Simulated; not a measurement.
## Geometry relaxation, with input and output: Ga$_{8}$Sb$_{8}$CO (part 1 of 3)

The run: geometry relaxation of Ga$_{8}$Sb$_{8}$CO (slab, 18 atoms in the cell). Method and program: DFT PBE+D3(BJ), scalar-relativistic, plane waves, PAW, no spin polarisation.

The structure derives from an entry of the Crystallography Open Database. The input holds or restrains some coordinates. Forces given for the steps count only the free coordinates. It belongs to a series of runs on one base structure; here: 1 CO a cell, upright, over a hollow Sb-Ga-Sb site. Figures and captions count atoms from 1; the log counts them from 0 in places.

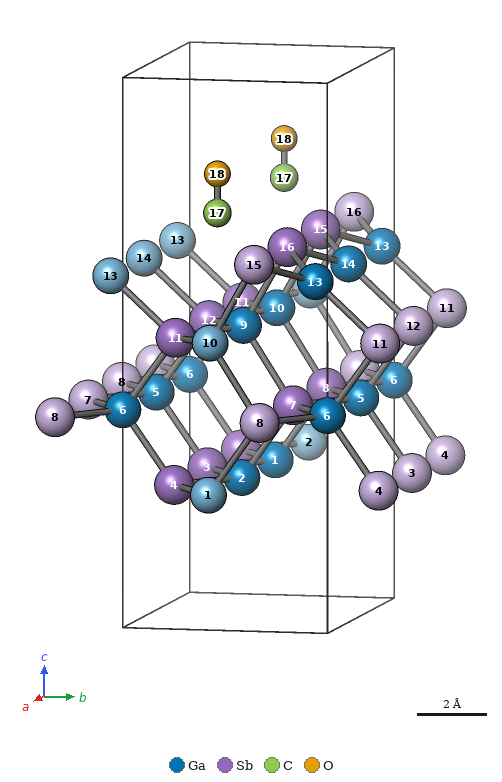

Figure 1. The structure as given in the input (ball-and-stick view of the cell of the calculation, with the vacuum cut short, seen slightly off an axis; neighbours outside the cell are drawn fainter; atoms are numbered from 1 in the order of the input). An atom can appear more than once, as a periodic image.

The input
```yaml
crystal:
  lattice:
    - [8.6680824752, 0.0, 0.0]
    - [0.0, 6.1292598981, 0.0]
    - [0.0, 0.0, 25.6510618564]
  atoms:
    - { symbol: Ga, position: [0.25, 0.5, 0.3118779271] }
    - { symbol: Ga, position: [0.75, 0.5, 0.3118779271] }
    - { symbol: Sb, position: [0.5, 0.25, 0.3118779271] }
    - { symbol: Sb, position: [0.0, 0.25, 0.3118779271] }
    - { symbol: Ga, position: [0.5, 0.0, 0.3963586644] }
    - { symbol: Ga, position: [0.0, 0.0, 0.3963586644] }
    - { symbol: Sb, position: [0.75, 0.75, 0.3963586644] }
    - { symbol: Sb, position: [0.25, 0.75, 0.3963586644] }
    - { symbol: Ga, position: [0.75, 0.5081177939, 0.4863430176] }
    - { symbol: Ga, position: [0.25, 0.5081177939, 0.4863430176] }
    - { symbol: Sb, position: [0.0, 0.2576369917, 0.4806484681] }
    - { symbol: Sb, position: [0.5, 0.2576369917, 0.4806484681] }
    - { symbol: Ga, position: [0.0, -0.0593649556, 0.5496105879] }
    - { symbol: Ga, position: [0.5, -0.0593649556, 0.5496105879] }
    - { symbol: Sb, position: [0.25, 0.7227452448, 0.5775248442] }
    - { symbol: Sb, position: [0.75, 0.7227452448, 0.5775248442] }
    - { symbol: C, position: [0.0, 0.4620418447, 0.6250862281] }
    - { symbol: O, position: [0.0, 0.4620418447, 0.6699186801] }
basis:
  ecutwfc: 420
kpoints:
  mp_grid: { grid: [2, 3, 1] }
hamiltonian:
  xc: pbe
  dispersion: d3bj
scf:
  occupations: { method: gaussian, width: 0.1 }
output:
  forces: true
  eigenvalues: true
relax:
  adjacent_minimum: "off"
  f_tol: 0.04
  max_steps: 100
  constraints: [{ sites: [0, 1, 2, 3, 4, 5, 6, 7] }]
efield:
  axis: 3
  dipole_correction: true
  ramp_width: 0.04
```

Run on 4 threads of Arm Neoverse V1, 24 GiB of memory available, shared host.

Launch command:
```bash
dft run input.yaml --threads 4 --pin off --max-ram 10240MiB --backend cpu --events-out ev --progress --plain --runs-dir out
```

What the program printed
```
Engine: dft, aarch64-unknown-linux-gnu
Pseudopotentials: kind: paw
Pseudopotential: Ga, paw, valence charge 13, recommended cutoff 420 eV (normal), Ga.paw
Pseudopotential: Sb, paw, valence charge 15, recommended cutoff 420 eV (normal), Sb.paw
Pseudopotential: C, paw, valence charge 4, recommended cutoff 420 eV (normal), C.paw
Pseudopotential: O, paw, valence charge 6, recommended cutoff 420 eV (normal), O.paw
Functional definition: PBE
  parameter kappa = 0.804
  parameter beta = 0.06672455060314922
  exchange = pbe_x(kappa = kappa, mu = beta*pi^2/3)
  correlation = pbe_c(beta = beta)
Crystal: 18 atoms, lattice volume = 1362.813 Å³
Basis set: ecut = 420 eV, 26681 PW (Γ), exchange–correlation on 120×90×360 points (8 copies of the dense FFT grid, shifted against one another)
Bands: 141, of which v1, the nominal top of the filled ones, is band 117 counted from 1 (116 counted from 0)
Symmetry: 2 space group operations
Space group: Pm (ITA 6), of the structure as read, at distance tolerance 1.1e-4 Å
k-points: 4 of 6 (time reversal used)
Non-local potential: Ga, projectors of the file, l = 0: 2, l = 1: 2, l = 2: 3, l = 3: 1
Non-local potential: Sb, projectors of the file, l = 0: 2, l = 1: 2, l = 2: 2, l = 3: 2
Non-local potential: C, projectors of the file, l = 0: 2, l = 1: 2, l = 2: 1
Non-local potential: O, projectors of the file, l = 0: 2, l = 1: 2, l = 2: 1
PAW form: soft (Blöchl's): semilocal exchange-correlation on the pseudo side does not see the compensation charge
PAW one-centre angular grid: Ga, 590 points (default); XC on 64 Gauss nodes
PAW one-centre angular grid: Sb, 590 points (default); XC on 64 Gauss nodes
PAW one-centre angular grid: C, 110 points (default); XC on 64 Gauss nodes
PAW one-centre angular grid: O, 110 points (default); XC on 64 Gauss nodes
Initial density: superposition of atomic densities (neutral atoms: chi_scale 0, normalization atom), corrected by the library's trained network
Initial wavefunctions: pseudopotential atomic-orbital guess
Functional: x = pbe(κ = 0.804, μ = 0.2195149727645171), c = pbe(β = 0.06672455060314922)
SCF iter   1: F=—  HF=-82958.684409 eV  |F-HF|=—  |Δ(HF+E_count)|=         —  Δρ=2.26e-3  dr2=3.07e-1  ethr=1.77e-3  p=-0.112 e·Å  D=-1.48e-2 V/Å  ΔV_dip=0.38 eV  dr2_dipole=2.01e-2  V_vac-E_F(+/−)=4.89/4.51 eV  ⟨swp⟩=7.0  Hψ=2435  notcnv=0  defer=5
efield: sawtooth ramp at fractional position 0.9709 (placed from the atoms, in the widest stretch of the axis that holds none; the zero of the levels goes with the place), width 0.0400; the density the first Hamiltonian is built on has a dipole p = -0.112 e·Å; the dipole correction subtracts the counter field D = -1.48e-2 V/Å, which shifts the + side's vacuum level by +0.38 eV against the − side's; the planar-averaged density in the ramp window peaks in size at 4.6e-6 e/Å³
preconditioner: auto → Resta (q_TF=auto, 2.034 Å⁻¹)  ε∞=1.9  [insulator: Δε(μ)=0.395 eV  Ē_g=13.011 eV  σ=0.100 eV  W_gap=0.99  n_scr=186 (ndim 8)  ℏωp=12.4 eV  f_vac=0.602  D(μ)=0.12/eV (n_scr^D=0)  ε∞_Penn≈1.9  vacuum switching on, ρ_ref=1.2e-2 e/Å³]
SCF iter   2: F=—  HF=-82958.724528 eV  |F-HF|=—  |Δ(HF+E_count)|=   4.01e-2  Δρ=1.76e-3  dr2=1.06e0  ethr=1.31e-4  p=-0.227 e·Å  D=-3.02e-2 V/Å  ΔV_dip=0.77 eV  dr2_dipole=5.15e-1  V_vac-E_F(+/−)=5.06/4.29 eV  ⟨swp⟩=2.5  Hψ=809  notcnv=0  defer=59
preconditioner: auto → LDOS  [insulator: Δε(μ)=0.216 eV  Ē_g=13.029 eV  σ=0.100 eV  W_gap=0.86  n_scr=186 (ndim 8)  ℏωp=12.4 eV  f_vac=0.602  D(μ)=1.98/eV (n_scr^D=4)  ε∞_Penn≈1.9  β→1.0]
SCF iter   3: F=—  HF=-82958.654207 eV  |F-HF|=—  |Δ(HF+E_count)|=   7.03e-2  Δρ=1.20e-3  dr2=8.53e-2  ethr=1.31e-4  p=0.053 e·Å  D=7.09e-3 V/Å  ΔV_dip=-0.18 eV  dr2_dipole=3.85e-2  V_vac-E_F(+/−)=4.28/4.46 eV  ⟨swp⟩=2.5  Hψ=630  notcnv=0  defer=59
SCF iter   4: F=—  HF=-82958.645864 eV  |F-HF|=—  |Δ(HF+E_count)|=   8.34e-3  Δρ=1.32e-3  dr2=2.99e-2  ethr=3.65e-5  p=-0.020 e·Å  D=-2.70e-3 V/Å  ΔV_dip=0.07 eV  dr2_dipole=4.45e-4  V_vac-E_F(+/−)=4.50/4.43 eV  ⟨swp⟩=2.0  Hψ=957  notcnv=0  defer=56
SCF iter   5: F=—  HF=-82958.640778 eV  |F-HF|=—  |Δ(HF+E_count)|=   5.09e-3  Δρ=3.95e-4  dr2=3.25e-3  ethr=1.28e-5  p=-0.013 e·Å  D=-1.67e-3 V/Å  ΔV_dip=0.04 eV  dr2_dipole=4.79e-4  V_vac-E_F(+/−)=4.47/4.43 eV  ⟨swp⟩=3.0  Hψ=806  notcnv=0  defer=56
SCF iter   6: F=—  HF=-82958.640339 eV  |F-HF|=—  |Δ(HF+E_count)|=   4.39e-4  Δρ=6.44e-5  dr2=2.04e-4  ethr=1.39e-6  p=-0.015 e·Å  D=-1.99e-3 V/Å  ΔV_dip=0.05 eV  dr2_dipole=5.27e-5  V_vac-E_F(+/−)=4.47/4.42 eV  ⟨swp⟩=2.8  Hψ=827  notcnv=0  defer=58
SCF iter   7: F=-82958.640357 eV  HF=-82958.640354 eV  |F-HF|=2.87e-6  |Δ(HF+E_count)|=   1.55e-5  Δρ=2.71e-5  dr2=2.32e-5  ethr=1.71e-8  p=-0.017 e·Å  D=-2.27e-3 V/Å  ΔV_dip=0.06 eV  dr2_dipole=3.26e-8  V_vac-E_F(+/−)=4.48/4.42 eV  ⟨swp⟩=14.5  Hψ=3001  notcnv=0
SCF 1 converged in 7 iterations: F = -82958.640357 eV  dr2 = 2.32e-5
  greatest PAW one-centre occupation: 0.996 electrons in one spin orbital (limit 2), on the Sb atom at site 15 (counted from 0), in its partial waves of l = 2
relax step   1: F+E_penalty+E_count = -82958.64035706 eV  Δ(F+E_penalty+E_count) = +0.000e0 eV  max|allowed force component| = 5.707e-1 eV/Å  Δτ_max = 0.0000 Å  (7 SCF iters, dr2 threshold 4.00e-5 eV, accepted)
Initial density: handed on by an earlier stage of this run
Initial wavefunctions: those handed on with the density
iter 1 solved again at ethr=1.25e-4 eV; its pass at ethr=3.10e-3 eV (dr2=2.93e-1 eV) is discarded
SCF iter   1: F=—  HF=-82958.765487 eV  |F-HF|=—  |Δ(HF+E_count)|=         —  Δρ=7.55e-3  dr2=2.99e-1  ethr=1.25e-4  p=-0.017 e·Å  D=-2.27e-3 V/Å  ΔV_dip=0.06 eV  dr2_dipole=2.33e-5  V_vac-E_F(+/−)=4.48/4.42 eV  ⟨swp⟩=1.5  Hψ=1979  notcnv=0  defer=60
efield: sawtooth ramp at fractional position 0.9709 (handed on by an earlier solve), width 0.0400; the density the first Hamiltonian is built on has a dipole p = -0.017 e·Å; the dipole correction subtracts the counter field D = -2.27e-3 V/Å, which shifts the + side's vacuum level by +0.06 eV against the − side's; the planar-averaged density in the ramp window peaks in size at 4.5e-6 e/Å³
preconditioner: auto → Resta (q_TF=auto, 2.034 Å⁻¹)  ε∞=1.9  [insulator: Δε(μ)=0.329 eV  Ē_g=13.026 eV  σ=0.100 eV  W_gap=0.98  n_scr=186 (ndim 8)  ℏωp=12.4 eV  f_vac=0.603  D(μ)=0.41/eV (n_scr^D=0)  ε∞_Penn≈1.9  vacuum switching on, ρ_ref=1.2e-2 e/Å³]
SCF iter   2: F=—  HF=-82958.704502 eV  |F-HF|=—  |Δ(HF+E_count)|=   6.10e-2  Δρ=3.39e-3  dr2=4.83e-2  ethr=1.25e-4  p=-0.013 e·Å  D=-1.79e-3 V/Å  ΔV_dip=0.05 eV  dr2_dipole=1.58e-4  V_vac-E_F(+/−)=4.47/4.43 eV  ⟨swp⟩=2.0  Hψ=836  notcnv=0  defer=60
SCF iter   3: F=—  HF=-82958.710895 eV  |F-HF|=—  |Δ(HF+E_count)|=   6.39e-3  Δρ=1.73e-3  dr2=6.73e-2  ethr=2.07e-5  p=-0.029 e·Å  D=-3.80e-3 V/Å  ΔV_dip=0.10 eV  dr2_dipole=1.23e-2  V_vac-E_F(+/−)=4.49/4.39 eV  ⟨swp⟩=3.0  Hψ=857  notcnv=0  defer=60
SCF iter   4: F=—  HF=-82958.708038 eV  |F-HF|=—  |Δ(HF+E_count)|=   2.86e-3  Δρ=7.12e-4  dr2=6.45e-2  ethr=2.07e-5  p=0.032 e·Å  D=4.21e-3 V/Å  ΔV_dip=-0.11 eV  dr2_dipole=2.92e-2  V_vac-E_F(+/−)=4.36/4.47 eV  ⟨swp⟩=2.2  Hψ=934  notcnv=0  defer=58
SCF iter   5: F=—  HF=-82958.702928 eV  |F-HF|=—  |Δ(HF+E_count)|=   5.11e-3  Δρ=4.59e-4  dr2=2.60e-3  ethr=2.07e-5  p=-0.005 e·Å  D=-6.07e-4 V/Å  ΔV_dip=0.02 eV  dr2_dipole=4.32e-4  V_vac-E_F(+/−)=4.44/4.43 eV  ⟨swp⟩=2.0  Hψ=575  notcnv=0  defer=58
SCF iter   6: F=—  HF=-82958.702680 eV  |F-HF|=—  |Δ(HF+E_count)|=   2.48e-4  Δρ=1.42e-4  dr2=2.47e-4  ethr=1.11e-6  p=-0.006 e·Å  D=-8.39e-4 V/Å  ΔV_dip=0.02 eV  dr2_dipole=5.66e-5  V_vac-E_F(+/−)=4.45/4.42 eV  ⟨swp⟩=2.0  Hψ=825  notcnv=0  defer=58
SCF iter   7: F=—  HF=-82958.702700 eV  |F-HF|=—  |Δ(HF+E_count)|=   1.99e-5  Δρ=3.96e-5  dr2=2.53e-5  ethr=1.06e-7  p=-0.008 e·Å  D=-1.06e-3 V/Å  ΔV_dip=0.03 eV  dr2_dipole=5.48e-7  V_vac-E_F(+/−)=4.45/4.42 eV  ⟨swp⟩=2.0  Hψ=618  notcnv=0  defer=58
SCF iter   8: F=-82958.702703 eV  HF=-82958.702703 eV  |F-HF|=1.92e-7  |Δ(HF+E_count)|=   3.10e-6  Δρ=1.51e-5  dr2=2.56e-6  ethr=8.70e-9  p=-0.008 e·Å  D=-1.09e-3 V/Å  ΔV_dip=0.03 eV  dr2_dipole=3.90e-10  V_vac-E_F(+/−)=4.45/4.42 eV  ⟨swp⟩=13.0  Hψ=2470  notcnv=0
SCF 2 converged in 8 iterations: F = -82958.702703 eV  dr2 = 2.56e-6
relax step   2: F+E_penalty+E_count = -82958.70270315 eV  Δ(F+E_penalty+E_count) = -6.235e-2 eV  max|allowed force component| = 6.141e-1 eV/Å  Δτ_max = 0.1949 Å  (8 SCF iters, dr2 threshold 2.04e-5 eV, accepted)
[... from here on the SCF iterations and repeated set-up lines of each step are left out, up to the last step ...]
SCF 3 converged in 7 iterations: F = -82958.693770 eV  dr2 = 1.43e-5
relax step   3: F+E_penalty+E_count = -82958.69376963 eV  Δ(F+E_penalty+E_count) = +8.934e-3 eV  max|allowed force component| = 3.237e0 eV/Å  Δτ_max = 0.1914 Å  (7 SCF iters, dr2 threshold 2.36e-5 eV, rejected (line search))
SCF 4 converged in 8 iterations: F = -82958.721727 eV  dr2 = 5.61e-8
relax step   4: F+E_penalty+E_count = -82958.72172736 eV  Δ(F+E_penalty+E_count) = -1.902e-2 eV  max|allowed force component| = 8.044e-2 eV/Å  Δτ_max = 0.0925 Å  (8 SCF iters, accepted)
SCF 5 converged in 8 iterations: F = -82958.736910 eV  dr2 = 9.57e-9
relax step   5: F+E_penalty+E_count = -82958.73691047 eV  Δ(F+E_penalty+E_count) = -1.518e-2 eV  max|allowed force component| = 1.189e-1 eV/Å  Δτ_max = 0.0975 Å  (8 SCF iters, accepted)
SCF 6 converged in 8 iterations: F = -82958.752077 eV  dr2 = 2.69e-8
relax step   6: F+E_penalty+E_count = -82958.75207685 eV  Δ(F+E_penalty+E_count) = -1.517e-2 eV  max|allowed force component| = 2.554e-1 eV/Å  Δτ_max = 0.1463 Å  (8 SCF iters, accepted)
SCF 7 converged in 6 iterations: F = -82958.773338 eV  dr2 = 6.38e-6
relax step   7: F+E_penalty+E_count = -82958.77333824 eV  Δ(F+E_penalty+E_count) = -2.126e-2 eV  max|allowed force component| = 1.950e-1 eV/Å  Δτ_max = 0.1974 Å  (6 SCF iters, dr2 threshold 6.52e-5 eV, accepted)
SCF 8 converged in 7 iterations: F = -82958.794645 eV  dr2 = 1.13e-6
relax step   8: F+E_penalty+E_count = -82958.79464472 eV  Δ(F+E_penalty+E_count) = -2.131e-2 eV  max|allowed force component| = 1.979e-1 eV/Å  Δτ_max = 0.1962 Å  (7 SCF iters, dr2 threshold 2.22e-5 eV, accepted)
SCF 9 converged in 6 iterations: F = -82958.819695 eV  dr2 = 5.28e-6
relax step   9: F+E_penalty+E_count = -82958.81969547 eV  Δ(F+E_penalty+E_count) = -2.505e-2 eV  max|allowed force component| = 3.581e-1 eV/Å  Δτ_max = 0.1961 Å  (6 SCF iters, dr2 threshold 2.28e-5 eV, accepted)
SCF 10 converged in 6 iterations: F = -82958.853891 eV  dr2 = 4.92e-6
relax step  10: F+E_penalty+E_count = -82958.85389075 eV  Δ(F+E_penalty+E_count) = -3.420e-2 eV  max|allowed force component| = 3.407e-1 eV/Å  Δτ_max = 0.1968 Å  (6 SCF iters, dr2 threshold 1.00e-4 eV, accepted)
SCF 11 converged in 7 iterations: F = -82958.895098 eV  dr2 = 1.21e-6
relax step  11: F+E_penalty+E_count = -82958.89509812 eV  Δ(F+E_penalty+E_count) = -4.121e-2 eV  max|allowed force component| = 1.160e-1 eV/Å  Δτ_max = 0.1946 Å  (7 SCF iters, dr2 threshold 1.00e-4 eV, accepted)
SCF 12 converged in 8 iterations: F = -82958.933145 eV  dr2 = 5.21e-8
relax step  12: F+E_penalty+E_count = -82958.93314509 eV  Δ(F+E_penalty+E_count) = -3.805e-2 eV  max|allowed force component| = 3.547e-1 eV/Å  Δτ_max = 0.1909 Å  (8 SCF iters, accepted)
SCF 13 converged in 7 iterations: F = -82959.010897 eV  dr2 = 1.41e-6
relax step  13: F+E_penalty+E_count = -82959.01089692 eV  Δ(F+E_penalty+E_count) = -7.775e-2 eV  max|allowed force component| = 2.893e-1 eV/Å  Δτ_max = 0.1950 Å  (7 SCF iters, dr2 threshold 1.46e-5 eV, accepted)
SCF 14 converged in 6 iterations: F = -82958.967240 eV  dr2 = 1.59e-5
relax step  14: F+E_penalty+E_count = -82958.96724022 eV  Δ(F+E_penalty+E_count) = +4.366e-2 eV  max|allowed force component| = 7.524e-1 eV/Å  Δτ_max = 0.1944 Å  (6 SCF iters, dr2 threshold 5.57e-5 eV, rejected (line search))
SCF 15 converged in 8 iterations: F = -82959.024975 eV  dr2 = 7.04e-8
relax step  15: F+E_penalty+E_count = -82959.02497460 eV  Δ(F+E_penalty+E_count) = -1.408e-2 eV  max|allowed force component| = 7.373e-2 eV/Å  Δτ_max = 0.0942 Å  (8 SCF iters, accepted)
SCF 16 converged in 8 iterations: F = -82959.026295 eV  dr2 = 1.52e-8
relax step  16: F+E_penalty+E_count = -82959.02629538 eV  Δ(F+E_penalty+E_count) = -1.321e-3 eV  max|allowed force component| = 1.191e-1 eV/Å  Δτ_max = 0.0976 Å  (8 SCF iters, accepted)
```

The PBE+D3(BJ) relaxation behind this (18 atoms in its input) took 8.8 min of wall time on 4 threads of Arm Neoverse V1. The machine was shared with other jobs. The program was a development build.
